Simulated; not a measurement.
# Sb_O (−1) in a 54-atom cell of SrO (Fm-3m), part 2 of 2

How does the lattice of SrO (Fm-3m) respond to Sb_O at charge −1, and which states lie at the filling edge? The model is a cell of 54 host atoms with 1 O taken out and 1 Sb put in.

Plane-wave PAW DFT, r2SCAN; relaxation and single points of a defect supercell at fixed charge in a uniform background.

So far: Set-up; Relaxing the atoms, r2SCAN.

### Step 3. Single point on the relaxed structure

Level of this step: plane-wave PAW DFT, r2SCAN; single point of a charged defect supercell on the structure relaxed with r2SCAN; PAW set soft_1.

The relaxed structure is kept and the sampling changed to a 2×2×2 shifted mesh. This run also reports how far each state near the gap is spread.

The sampling is now a 2×2×2 shifted mesh.

The input, qm1.point/input.yaml:

```yaml
crystal:
  checkpoint: "../qm1.relax.run"
  host: checkpoint
total_charge: -1
basis:
  ecutwfc: 500
  xc_grid: 2
hamiltonian:
  xc: r2scan
  pseudopotentials: { kind: paw, paw: { folder: soft_1 } }
kpoints:
  mp_grid: { grid: [2, 2, 2], shift: [0.5, 0.5, 0.5] }
scf:
  occupations: { method: fermi_dirac, width: 0.01 }
  max_iter: 60
output:
  forces: true
  eigenvalues: true
  charged_corrections:
    epsilon: 3.86
    static_epsilon: 21.43
    defect_position: [0.666667, 0.666667, 0.333333]
  eigenstates: { localisation: true }
  populations: true
  band_densities: [{ bands: [v1, v1] }, { bands: [c1, c1] }]
  write_density: true
  write_potential: true
  volumetric_format: npy
checkpoint:
  read: "../qm1.relax.run"
  write: "../qm1.point.run"
  compress: false
  write_wavefunctions: false
  write_every: 100000
```

Launch:

```console
$ dft run input.yaml --threads 4 --pin off --max-ram 15073MiB --backend cpu --events-out ev --progress --plain --runs-dir out
```

Numbers of over 12 decimals in the logs are rounded to 6 here.

The program printed:

```text
[...]
crystal.checkpoint: the structure is that of <dir>, a `relax` run, at its step 6: its result, under r2scan at a charge of -1 e; 54 atoms read, 0 with a starting moment; crystal.structure_sha256 for this input is
[...]
Crystal: 54 atoms, lattice volume = 927.516 Å³
Basis set: ecut = 500 eV, 23505 PW (Γ), exchange–correlation on 160×160×160 points (8 copies of the dense FFT grid, shifted against one another)
Bands: 275, of which v1, the nominal top of the filled ones, is band 221 counted from 1 (220 counted from 0)
Symmetry: 1 space group operations
[...]
k-points: 4 of 8 (time reversal used)
[...]
Stability of the state it starts from, as read at its close in the unpolarized treatment: not read negative (Ritz values of 1 − χ₀K, real part plus size of imaginary part, from 1.0 to 1.1, by its mixing steps under no symmetry)
[...]
SCF iter   1: F=—  HF=-117344.823155 eV  |F-HF|=—  |Δ(HF+E_count)|=         —  Δρ=7.62e-4  dr2=6.33e-3  dr2_τ=2.83e-4  ethr=8.27e-7  ⟨swp⟩=12.8  Hψ=11811  notcnv=0  defer=13
eigensolver tolerance schedule calibrated: the retry pair's looser diagonalisation under-reported the residual by θ = 0.42 (0.12/decade); [...]
[...]
SCF iter   2: F=—  HF=-117344.821875 eV  |F-HF|=—  |Δ(HF+E_count)|=   1.28e-3  Δρ=3.70e-4  dr2=8.67e-4  dr2_τ=2.03e-4  ethr=8.27e-7  ⟨swp⟩=4.0  Hψ=2060  notcnv=0  defer=78
[...]
SCF iter   7: F=-117344.823508 eV  HF=-117344.823508 eV  |F-HF|=2.26e-9  |Δ(HF+E_count)|=   1.33e-8  Δρ=1.04e-6  dr2=8.04e-9  dr2_τ=1.09e-9  ethr=1.62e-11  ⟨swp⟩=20.5  Hψ=10740  notcnv=0
SCF 1 converged in 7 iterations: F = -117344.823508 eV  dr2 = 8.04e-9
[...]
SCF converged after 7 iterations
Free energy (F): -117344.823508 eV
[...]
Internal energy: -117344.823508 eV  (E = F + TS)
E sigma→0 (E₀):  -117344.823508 eV
Fermi energy:    10.769343 eV
[...]
--- Forces (eV/Å), atoms counted from 1 ---
  atom   1  Sr    -0.01821699    -0.02274064     0.01441690
  atom   2  O     -0.00706339    -0.01331171    -0.02284425
  [... 13 atoms left out ...]
  atom  16  O      0.00040128    -0.00411326     0.00085519
  [... 10 atoms left out ...]
  atom  27  Sr    -0.01331573    -0.01810719    -0.02470739
  [... 3 atoms left out ...]
  atom  31  Sr    -0.01450411    -0.02329381    -0.01913031
  [... 1 atom left out ...]
  atom  33  Sr     0.02109808     0.00949720     0.00290521
  [... 6 atoms left out ...]
  atom  40  O     -0.00257445     0.00067804     0.00123860
  [... 2 atoms left out ...]
  atom  43  Sr    -0.03180400    -0.01359132    -0.01318309
  [... 1 atom left out ...]
  atom  45  Sr     0.01531914     0.03592227     0.01166544
  [... 3 atoms left out ...]
  atom  49  Sr     0.00850716     0.01430850     0.03781074
  [... 2 atoms left out ...]
  atom  52  Sb     0.00109651    -0.00303186    -0.01000699
  [... 1 atom left out ...]
  atom  54  O      0.00003751    -0.00101090    -0.00172252
  max |Σ_I F_I| component: 9.94e-3 eV/Å
--- Charged-cell corrections in eV (Makov–Payne, q = -1.000 e, ε = 3.860 of the electrons, 21.430 with the ions) ---
[...]
E_corr1          = +0.552417  (monopole, q²α_M/2εL)
  F Makov-Payne    = n/a  (the rows are of the electrons' constant alone; dft place-levels tells what screens the charge)
[...]
--- Band table (eV) ---
[...]
[... further k-points left out ...]
--- Löwdin populations: 54 sites ---
  site symbol       q [e]
     0     Sr      8.3305
     1      O      7.3913
  [... 13 atoms left out ...]
    15      O      7.3769
  [... 10 atoms left out ...]
    26     Sr      8.3451
  [... 3 atoms left out ...]
    30     Sr      8.3451
  [... 1 atom left out ...]
    32     Sr      8.3451
  [... 6 atoms left out ...]
    39      O      7.3770
  [... 2 atoms left out ...]
    42     Sr      8.3451
  [... 1 atom left out ...]
    44     Sr      8.3451
  [... 3 atoms left out ...]
    48     Sr      8.3451
  [... 2 atoms left out ...]
    51     Sb     16.9697
  [... 1 atom left out ...]
    53      O      7.3768
  spilling = 0.018362 (of n_electrons = 442.000000)
--- Band densities, each state counted as filled ---
  window                                       electrons  max residual (eV)  cut levels
  bands: [v1, v1]                               2.000000             1.6e-9           1
  bands: [c1, c1]                               2.000000             3.6e-4           1
```

Elapsed: 2.2 min, on 4 threads of Arm Neoverse V2, shared host; peak memory 5.8 GiB; 8.5 min of CPU time.

In the SCF lines HF is the Harris–Foulkes energy and dr2 the Hartree energy of the density residual, in eV; the loop may stop once dr2 is under the threshold and the program's other checks hold. Hψ counts applications of the Hamiltonian.

Under r2SCAN at a 2×2×2 shifted mesh the largest force component on this structure is 0.04 eV/Å.

States next to the filling edge at the first k-point, on the run's own zero (eigenstates.tsv). The participation number counts the atoms that a state is spread over, of 54; bands count from 0.

```
spin  band  energy (eV)  occupation  participation  largest share on  share
both   215        7.594        2.00           22.6                O4   0.07
both   216        7.663        2.00           20.5                O6   0.07
both   217        7.664        2.00           20.5                O6   0.07
both   218        9.726        2.00            3.4              Sb52   0.53
both   219        9.788        2.00            3.3              Sb52   0.53
both   220        9.789        2.00            3.3              Sb52   0.53
both   221       11.928        0.00           47.1              Sr31   0.03
both   222       11.928        0.00           47.1              Sr27   0.04
both   223       12.123        0.00           47.8              Sb52   0.03
both   224       12.425        0.00           45.8              Sr27   0.04
both   225       12.425        0.00           45.8              Sr33   0.04
```

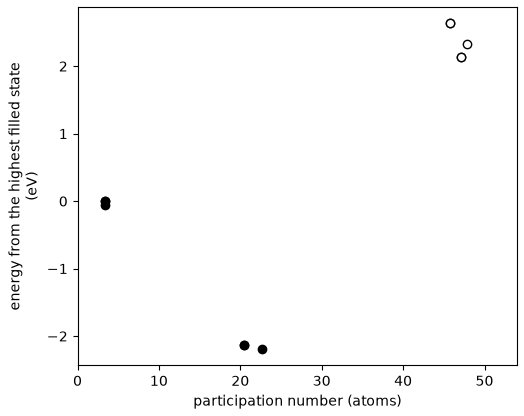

States next to the filling edge at the first k-point: energy against spread. Filled marks are occupied, open marks empty.

Under r2SCAN at the first k-point of a 2×2×2 shifted mesh, the highest filled state is spread over 3 of 54 atoms, and the lowest empty one, 2.14 eV above it, is spread over 47 of 54 atoms.

Löwdin populations of the atoms near the centre, and their excess over far atoms of the same element, which can also hold differences between inequivalent host sites (the log counts sites from 0):

```
atom  distance from the centre (Å)  electrons  excess
Sb52                          0.00     16.970       -
Sr45                          2.85      8.345   0.015
Sr49                          2.85      8.345   0.015
Sr43                          2.85      8.345   0.015
Sr33                          2.85      8.345   0.015
Sr27                          2.85      8.345   0.015
Sr31                          2.85      8.345   0.015
 O16                          3.75      7.377  -0.006
```

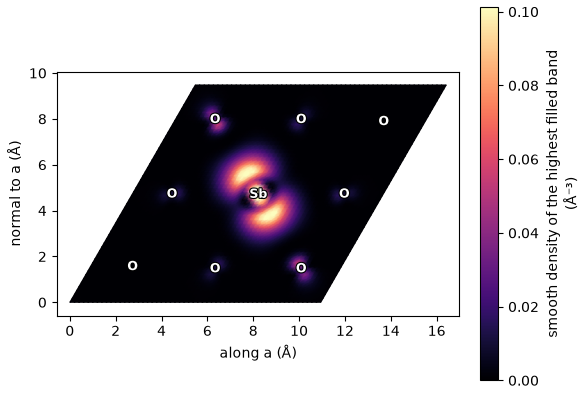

Smooth density of the highest filled band in the ac plane at fractional y = 0.667, through the centre, with atoms of O and Sb within 0.45 Å of it.

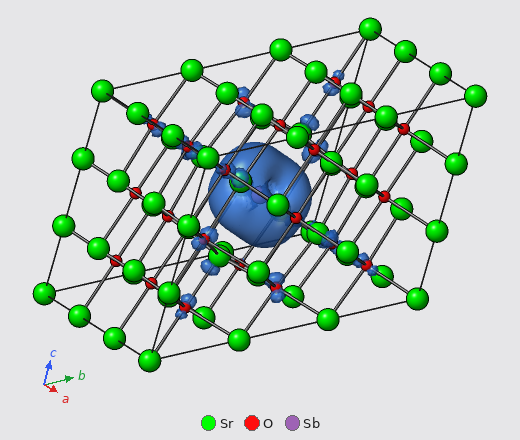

Surface of smooth density of the highest filled band = 0.016 Å⁻³, which holds about 70 % of the integral of its size. Bonds to atoms that aren't drawn are left out.

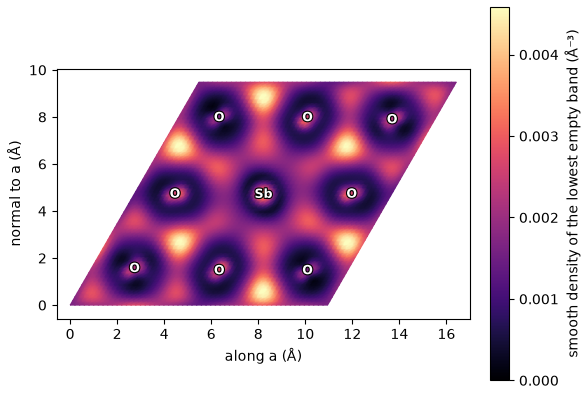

Smooth density of the lowest empty band in the ac plane at fractional y = 0.667, through the centre, with atoms of O and Sb within 0.45 Å of it.

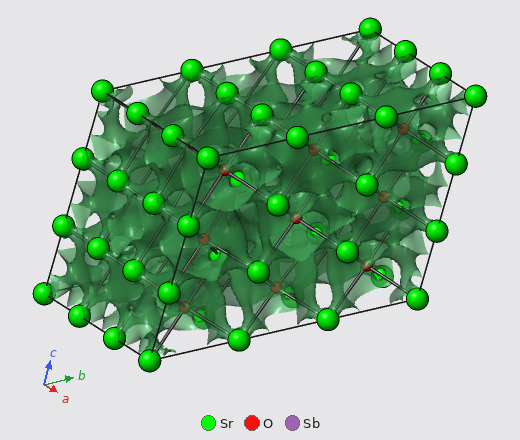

Surface of smooth density of the lowest empty band = 0.0022 Å⁻³, which holds about 70 % of the integral of its size. Bonds to atoms that aren't drawn are left out.

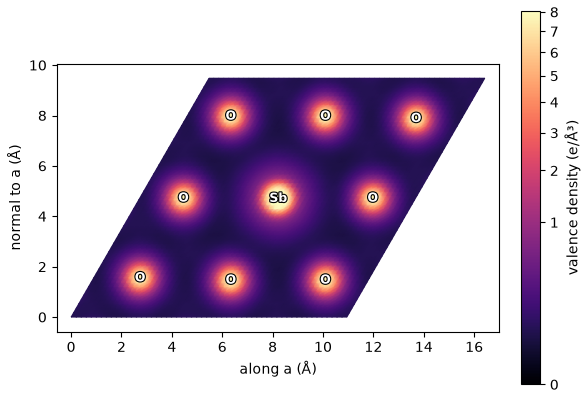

Valence density in the ac plane at fractional y = 0.667, through the centre, with atoms of O and Sb within 0.45 Å of it. It is the smooth field of the valence electrons, not physical close to the nuclei. The colour scale is stretched toward low values.

From the caveats of place-levels on the r2SCAN run of this state at a 2×2×2 shifted mesh, each cut to its opening words:

- charge −1: it parts from the run at its places by a charge that spreads by about 1.7 Å along one vector (1.5 Å or more is wide), by its potential at epsilon 3.86, taken [...]
- charge −1: its alignment with the host at atomic sites is doubtful: the cell is too small to show whether the defect's potential has decayed: take a larger one

### Step 4. Outcome

```json
{
 "charge": "−1",
 "total moment": "none, the run has no spin polarisation",
 "energy gained in the first finished relaxation of this state as set up": "5.23 eV, from the randomly displaced start",
 "largest displacement from the ideal sites": "0.27 Å",
 "neighbours of Sb52": "Sr 2.85, Sr 2.85, Sr 2.85, Sr 2.85, Sr 2.85, Sr 2.85 Å",
 "move of Sb52 off its site": "0.00 Å",
 "highest filled state at the first k-point": "spread over 3 of 54 atoms",
 "lowest empty state at the first k-point": "2.14 eV above it, spread over 47 of 54 atoms"
}
```

What this shows: At charge −1 the cell relaxes by 5.23 eV from its start (a figure that depends in part on that start) in its first finished relaxation; after the last one (r2SCAN) atoms stand up to 0.27 Å from the ideal sites; at the first k-point the highest filled state is spread over 3 of 54 atoms and the lowest empty one lies 2.14 eV above it. place-levels (r2SCAN) holds charge −1 at 0 μB, and puts (0/−1) at 1.98 eV above the valence top, with a gap of 3.80 eV. The energy fell by 5.233 eV from the randomly displaced start; against the sites as typed, Sr27 ends farthest off, by 0.27 Å. Against a neutral run at the same places, place-levels reads the difference in charge as wide (1.74 Å where it is widest against the cell, wide from 1.55 Å); the carrier so read can be that of either run. Keep in mind: r2SCAN makes the gap too small and tends to spread out bound carriers; spin–orbit coupling, which can matter with heavy atoms, is left out.

[Logs are printed without paths, hosts, clocks, repeated set-up lines and the standing remarks that a program may print on its own settings, such as how far it seeks lower states.]

[Hosts, paths, dates, database ids (printed as entryN), source tags and the programs' standing remarks are cut or masked in the printed files.]

[A defect's name tells the site on which it was built; relaxed atoms can leave that site.]

[For some hosts the program warned that the k-mesh of the response run may be too coarse for force constants and the static dielectric constant; such warnings are not shown here.]
